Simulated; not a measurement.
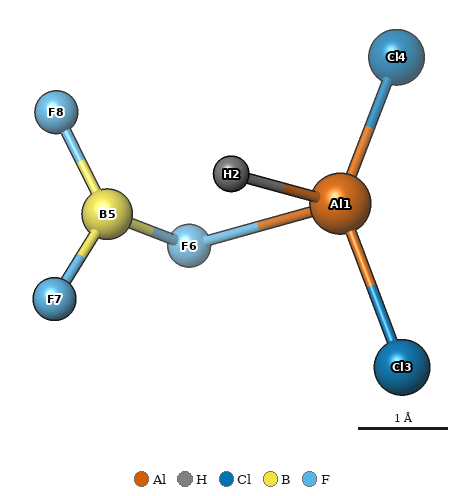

Fig. 1: The starting structure (ball-and-stick view, seen at a tilt; atoms are numbered from 1 in the order of the input). Sticks mark near contacts. Bond lengths as drawn: Al–Cl 2.01 to 2.02 Å, Al–F 2.15 Å, Al–H 1.60 Å and B–F 1.30 to 1.36 Å.

**Geometry relaxation of AlBHCl₂F₃**

AlBHCl₂F₃, computed with RKS PBE0-D4/def2-SVP.

The input holds or restrains some coordinates. Figures and captions count atoms from 1; the log counts them from 0 in places.

### Log
```
Functional definition: PBE0
  name "PBE0"
  cite "Adamo & Barone, J. Chem. Phys. 110, 6158 (1999) doi:10.1063/1.478522"
  cite "Perdew, Burke & Ernzerhof, Phys. Rev. Lett. 77, 3865 (1996) doi:10.1103/PhysRevLett.77.3865"
  parent pbe
  parameter a = 0.25
  parameter kappa = 0.804
  parameter beta = 0.06672455060314922
  exchange = (1 - a)*pbe_x(kappa = kappa, mu = beta*pi^2/3) + a*exact_x
  correlation = pbe_c(beta = beta)
1147 factors; integrals over basis functions are off by at most 2.9e-4 eV
mean field evaluation 1: about -40454.8597 eV, gradient 3.9e1 eV
mean field evaluation 2: about -40453.6501 eV, gradient 4.9e1 eV
mean field evaluation 4: about -40457.1801 eV, gradient 7.2e-1 eV
mean field evaluation 8: about -40457.2398 eV, gradient 3.2e-2 eV
mean field -40457.23977573 eV, -1486.7761388562 hartree, gradient 5.3e-5 eV, S^2 0.000000; 0 other end points of the search recorded, 0 dependent functions left out
the calculation of the forces begins
reference -40457.23980338 eV, -1486.7761398723 hartree; 40, 40 occupied and 75, 75 virtual orbitals, 1147 factors
relax step   1: F+E_penalty+E_count = -40457.43408218 eV  Δ(F+E_penalty+E_count) = +0.000e0 eV  max|allowed force component| = 1.251e0 eV/Å  Δτ_max = 0.0000 Å  (25 SCF iters, accepted)
  distance Al 0 - F 5 held at 2.147871 Å   reaction = +6.7369e-1 eV/Å
  distance H 1 - B 4 held at 1.929714 Å   reaction = +2.5702e-1 eV/Å
  distance Al 0 - H 1 held at 1.604805 Å   reaction = +6.5013e-1 eV/Å
  distance B 4 - F 5 held at 1.359974 Å   reaction = -7.3058e-1 eV/Å
these checks for a lower state are left out or cut short: starts, cluster_reference, orbital_swaps, neighbouring_geometries, increment
1147 factors; integrals over basis functions are off by at most 3.1e-4 eV
mean field evaluation 16: about -40457.0994 eV, gradient 1.2e1 eV
mean field -40457.45617308 eV, -1486.7840913119 hartree, gradient 7.1e-6 eV, S^2 0.000000; 0 other end points of the search recorded, 0 dependent functions left out
the calculation of the forces begins
reference -40457.45620106 eV, -1486.7840923401 hartree; 40, 40 occupied and 75, 75 virtual orbitals, 1147 factors
relax step   2: F+E_penalty+E_count = -40457.64431749 eV  Δ(F+E_penalty+E_count) = -2.102e-1 eV  max|allowed force component| = 2.999e-1 eV/Å  Δτ_max = 0.1578 Å  (28 SCF iters, accepted)
  distance Al 0 - F 5 held at 2.147871 Å   reaction = +1.6434e-1 eV/Å
  distance H 1 - B 4 held at 1.929714 Å   reaction = +2.5101e-1 eV/Å
  distance Al 0 - H 1 held at 1.604805 Å   reaction = -1.6591e-2 eV/Å
  distance B 4 - F 5 held at 1.359974 Å   reaction = -9.0855e-1 eV/Å
these checks for a lower state are left out or cut short: starts, cluster_reference, orbital_swaps, neighbouring_geometries, increment
1147 factors; integrals over basis functions are off by at most 3.1e-4 eV
mean field -40457.46224695 eV, -1486.7843145224 hartree, gradient 1.0e-5 eV, S^2 0.000000; 0 other end points of the search recorded, 0 dependent functions left out
the calculation of the forces begins
reference -40457.46227501 eV, -1486.7843155536 hartree; 40, 40 occupied and 75, 75 virtual orbitals, 1147 factors
relax step   3: F+E_penalty+E_count = -40457.64938858 eV  Δ(F+E_penalty+E_count) = -5.071e-3 eV  max|allowed force component| = 2.556e-1 eV/Å  Δτ_max = 0.0811 Å  (27 SCF iters, accepted)
  distance Al 0 - F 5 held at 2.147871 Å   reaction = +3.5356e-1 eV/Å
  distance H 1 - B 4 held at 1.929714 Å   reaction = -5.7834e-2 eV/Å
  distance Al 0 - H 1 held at 1.604805 Å   reaction = -1.7242e-1 eV/Å
  distance B 4 - F 5 held at 1.359974 Å   reaction = -9.5618e-1 eV/Å
these checks for a lower state are left out or cut short: starts, cluster_reference, orbital_swaps, neighbouring_geometries, increment
1147 factors; integrals over basis functions are off by at most 3.1e-4 eV
mean field evaluation 32: about -40457.4756 eV, gradient 2.9e-1 eV
mean field -40457.47574948 eV, -1486.7848107315 hartree, gradient 7.3e-6 eV, S^2 0.000000; 0 other end points of the search recorded, 0 dependent functions left out
the calculation of the forces begins
reference -40457.47577752 eV, -1486.7848117619 hartree; 40, 40 occupied and 75, 75 virtual orbitals, 1147 factors
relax step   4: F+E_penalty+E_count = -40457.66405146 eV  Δ(F+E_penalty+E_count) = -1.466e-2 eV  max|allowed force component| = 6.326e-2 eV/Å  Δτ_max = 0.0433 Å  (29 SCF iters, accepted)
  distance Al 0 - F 5 held at 2.147871 Å   reaction = +2.8181e-1 eV/Å
  distance H 1 - B 4 held at 1.929714 Å   reaction = +1.6496e-1 eV/Å
  distance Al 0 - H 1 held at 1.604805 Å   reaction = +4.3108e-2 eV/Å
  distance B 4 - F 5 held at 1.359974 Å   reaction = -8.2667e-1 eV/Å
these checks for a lower state are left out or cut short: starts, cluster_reference, orbital_swaps, neighbouring_geometries, increment
1147 factors; integrals over basis functions are off by at most 3.1e-4 eV
mean field -40457.47601951 eV, -1486.7848206549 hartree, gradient 7.6e-6 eV, S^2 0.000000; 0 other end points of the search recorded, 0 dependent functions left out
the calculation of the forces begins
reference -40457.47604754 eV, -1486.7848216848 hartree; 40, 40 occupied and 75, 75 virtual orbitals, 1147 factors
relax step   5: F+E_penalty+E_count = -40457.66436681 eV  Δ(F+E_penalty+E_count) = -3.154e-4 eV  max|allowed force component| = 7.037e-3 eV/Å  Δτ_max = 0.0078 Å  (30 SCF iters, accepted)
```

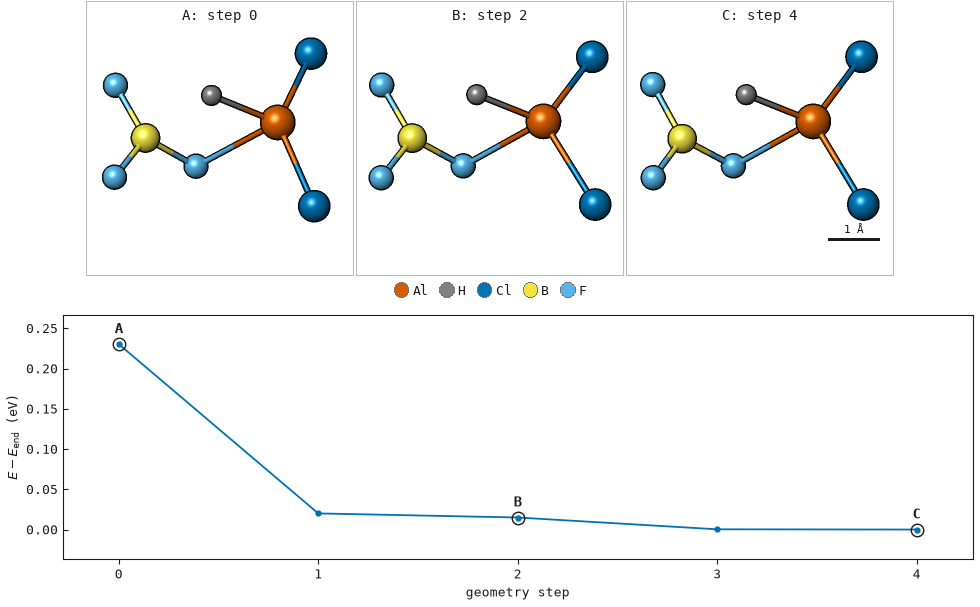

Fig. 2: Frames of the restrained relaxation (ball-and-stick view, seen at a tilt) above the curves, on which the letters mark them (the first geometry is step 0 here and step 1 in the log).

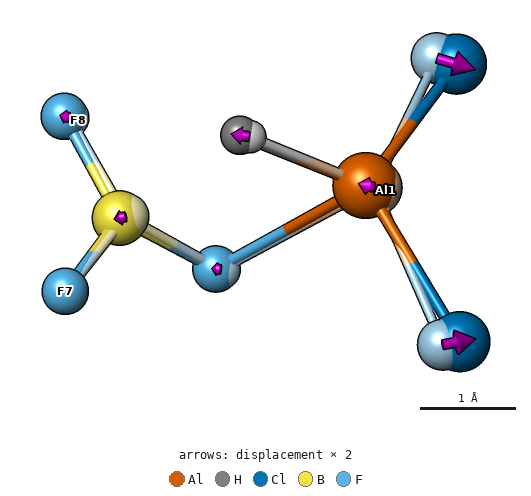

Fig. 3: Start (faint) and end (solid) with the displacements as pink arrows, magnified 2 times (ball-and-stick view, seen at a tilt). The two geometries are laid on each other by the best rigid fit. The largest move after the best rigid fit is that of Cl4, 0.22 Å. Largest moves by element: Cl 0.22 Å, H 0.11 Å, Al 0.09 Å, B 0.07 Å, F 0.06 Å. Distances before and after: Al1–Cl3 2.015 → 2.086 Å, Al1–Cl4 2.016 → 2.086 Å, B5–F7 1.301 → 1.308 Å. Among the angles that change: Cl3–Al1–Cl4 137.0° → 121.2°, H2–Al1–Cl3 110.9° → 118.1°, Cl3–Al1–F6 99.8° → 103.8°. Over 4 geometry steps the energy falls by 0.230 eV. The largest force component goes from 1.3 to 0.007 eV/Å. (Atoms are counted from 1 in the order of the input.)

```
  distance Al 0 - F 5 held at 2.147871 Å   reaction = +2.8240e-1 eV/Å
  distance H 1 - B 4 held at 1.929714 Å   reaction = +1.4484e-1 eV/Å
  distance Al 0 - H 1 held at 1.604805 Å   reaction = +2.9439e-2 eV/Å
  distance B 4 - F 5 held at 1.359974 Å   reaction = -8.4659e-1 eV/Å
1147 factors; integrals over basis functions are off by at most 3.1e-4 eV
mean field -40457.47601951 eV, -1486.7848206549 hartree, gradient 7.6e-6 eV, S^2 0.000000; 1 other end points of the search recorded, 0 dependent functions left out
the calculation of the forces begins
reference -40457.47604754 eV, -1486.7848216848 hartree; 40, 40 occupied and 75, 75 virtual orbitals, 1147 factors
Total energy: -40457.66439484 eV, -1486.7917433203 hartree
Atom 0 at    -0.841688     0.734270    -0.604508 Å, force     0.094620    -0.189335     0.205723 eV/Å
Atom 1 at     0.713161     0.432421    -0.862835 Å, force    -0.008794    -0.086067     0.116786 eV/Å
Atom 2 at    -2.247981    -0.299888    -1.746857 Å, force    -0.004128    -0.000645    -0.005806 eV/Å
Atom 3 at    -1.348147     2.487708     0.406009 Å, force    -0.002393     0.007037    -0.000282 eV/Å
Atom 4 at     0.956091    -0.781542     0.617393 Å, force     0.796974     0.002325    -0.330643 eV/Å
Atom 5 at    -0.349561    -0.640380     0.970769 Å, force    -0.874544     0.265775     0.015918 eV/Å
Atom 6 at     1.280597    -1.847746    -0.067373 Å, force    -0.001228     0.000885    -0.000656 eV/Å
Atom 7 at     1.837528    -0.084943     1.287402 Å, force    -0.000506     0.000026    -0.001040 eV/Å
Dipole moment:     0.176562    -0.092647     0.045231 e Å
```

### Trajectory as extended XYZ (Å, eV, eV/Å), 5 frames, from step=1 to step=5
```
8
Properties=species:S:1:pos:R:3:forces:R:3 step=1 energy=-40457.43408
Al   -0.9313    0.7637   -0.6085    1.6544  -0.8035   0.3579
H     0.6206    0.4714   -0.8941    0.2593  -0.2209   0.1849
Cl   -2.1044   -0.4232   -1.7376   -1.1710  -0.6091  -0.7899
Cl   -1.1518    2.4399    0.4896   -0.5460   1.2511   0.6598
B     0.9150   -0.7385    0.5801    0.4636   0.0255  -0.2220
F    -0.3910   -0.6220    0.9411   -1.0309   0.2667   0.0676
F     1.2597   -1.8231   -0.0512    0.0641  -0.3408  -0.4264
F     1.7832   -0.0683    1.2806    0.3065   0.4310   0.1682
8
Properties=species:S:1:pos:R:3:forces:R:3 step=2 energy=-40457.64432
Al   -0.8410    0.7252   -0.5978   -0.1223  -0.0492   0.1255
H     0.7119    0.4238   -0.8684   -0.0998  -0.0778   0.1468
Cl   -2.2313   -0.3409   -1.7653    0.1629   0.2250   0.2115
Cl   -1.2900    2.5002    0.4431   -0.0098  -0.2999  -0.1958
B     0.9314   -0.7781    0.6252    1.0171   0.1053  -0.5637
F    -0.3755   -0.6547    0.9810   -0.7293   0.2236   0.0086
F     1.2806   -1.8228   -0.0830   -0.1082  -0.0440   0.1468
F     1.8138   -0.0527    1.2652   -0.1106  -0.0829   0.1203
8
Properties=species:S:1:pos:R:3:forces:R:3 step=3 energy=-40457.64939
Al   -0.8429    0.7357   -0.6104   -0.1735  -0.1325   0.2506
H     0.7101    0.4346   -0.8806    0.0772  -0.1587   0.1821
Cl   -2.2791   -0.2817   -1.7498    0.1628   0.0756   0.0901
Cl   -1.3622    2.4946    0.4066    0.0848  -0.1612  -0.0941
B     0.9652   -0.7724    0.6033    1.0327  -0.3165  -0.0038
F    -0.3418   -0.6449    0.9569   -0.9494   0.3716  -0.0977
F     1.3075   -1.8660   -0.0361   -0.1027   0.2163  -0.1221
F     1.8431   -0.1001    1.3100   -0.1319   0.1054  -0.2051
8
Properties=species:S:1:pos:R:3:forces:R:3 step=4 energy=-40457.66405
Al   -0.8440    0.7311   -0.6008    0.1188  -0.1884   0.1887
H     0.7100    0.4288   -0.8635   -0.0075  -0.0847   0.1176
Cl   -2.2504   -0.2945   -1.7499   -0.0140  -0.0103  -0.0034
Cl   -1.3436    2.4889    0.4043   -0.0088   0.0118   0.0130
B     0.9589   -0.7825    0.6180    0.7149   0.0404  -0.3379
F    -0.3474   -0.6462    0.9707   -0.9151   0.2696   0.0241
F     1.2837   -1.8470   -0.0668    0.0484  -0.0407  -0.0176
F     1.8329   -0.0787    1.2880    0.0633   0.0024   0.0154
8
Properties=species:S:1:pos:R:3:forces:R:3 step=5 energy=-40457.66437
Al   -0.8417    0.7343   -0.6045    0.0946  -0.1893   0.2057
H     0.7132    0.4324   -0.8628   -0.0088  -0.0861   0.1168
Cl   -2.2480   -0.2999   -1.7469   -0.0041  -0.0006  -0.0058
Cl   -1.3481    2.4877    0.4060   -0.0024   0.0070  -0.0003
B     0.9561   -0.7815    0.6174    0.7970   0.0023  -0.3306
F    -0.3496   -0.6404    0.9708   -0.8745   0.2658   0.0159
F     1.2806   -1.8477   -0.0674   -0.0012   0.0009  -0.0007
F     1.8375   -0.0849    1.2874   -0.0005   0.0000  -0.0010
```

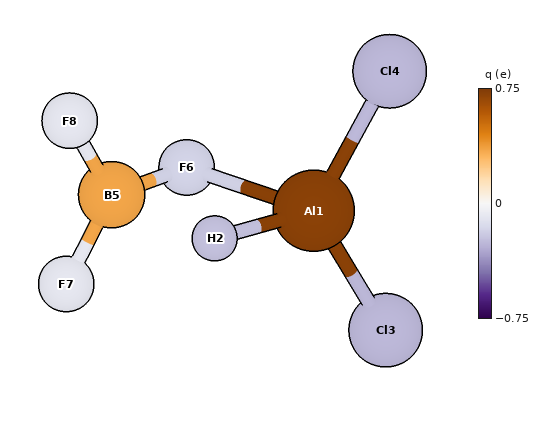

Fig. 4: Mulliken charges, as the colour of each atom (ball-and-stick view, seen at a tilt; atoms are numbered from 1 in the order of the input). By element: Al +0.71, H −0.23, Cl −0.25, B +0.35 and F −0.17 to −0.08 e.

This output came from the following input.

### Input
```yaml
crystal:
  periodic: [false, false, false]
  atoms:
    - {symbol: Al, position_ang: [-0.931300, 0.763700, -0.608500]}
    - {symbol: H, position_ang: [0.620600, 0.471400, -0.894100]}
    - {symbol: Cl, position_ang: [-2.104400, -0.423200, -1.737600]}
    - {symbol: Cl, position_ang: [-1.151800, 2.439900, 0.489600]}
    - {symbol: B, position_ang: [0.915000, -0.738500, 0.580100]}
    - {symbol: F, position_ang: [-0.391000, -0.622000, 0.941100]}
    - {symbol: F, position_ang: [1.259700, -1.823100, -0.051200]}
    - {symbol: F, position_ang: [1.783200, -0.068300, 1.280600]}
basis:
  gaussian: {orbitals: def2-SVP}
hamiltonian: {xc: pbe0, dispersion: d4}
relax: {f_tol: 0.04, max_steps: 150, escape_saddle: false, constraints: [{distance: [0, 5]}, {distance: [1, 4]}, {distance: [0, 1]}, {distance: [4, 5]}]}
```

Launch command:
```bash
dft run in.yaml --threads 8 --pin off --events-out ev --progress --plain --max-ram 19148MiB
```

### Results in brief

| quantity | value |
| --- | --- |
| outcome | converged under the restraints of the input |
| total energy | −40457.6644 eV |
| mean-field energy | −40457.4760 eV |
| dispersion energy | −0.1883 eV |
| SCF solution under orbital rotations | stable |
| largest force (length of the vector) at the end, held atoms and coordinates included | 0.914 eV/Å |
| dipole moment | 0.98 D |
| hardware | 8 threads of Arm Neoverse V2, 23 GiB of memory available, shared host |
| wall time | 6 s (CPU time 38 s) |
| peak memory | 0.3 GiB |
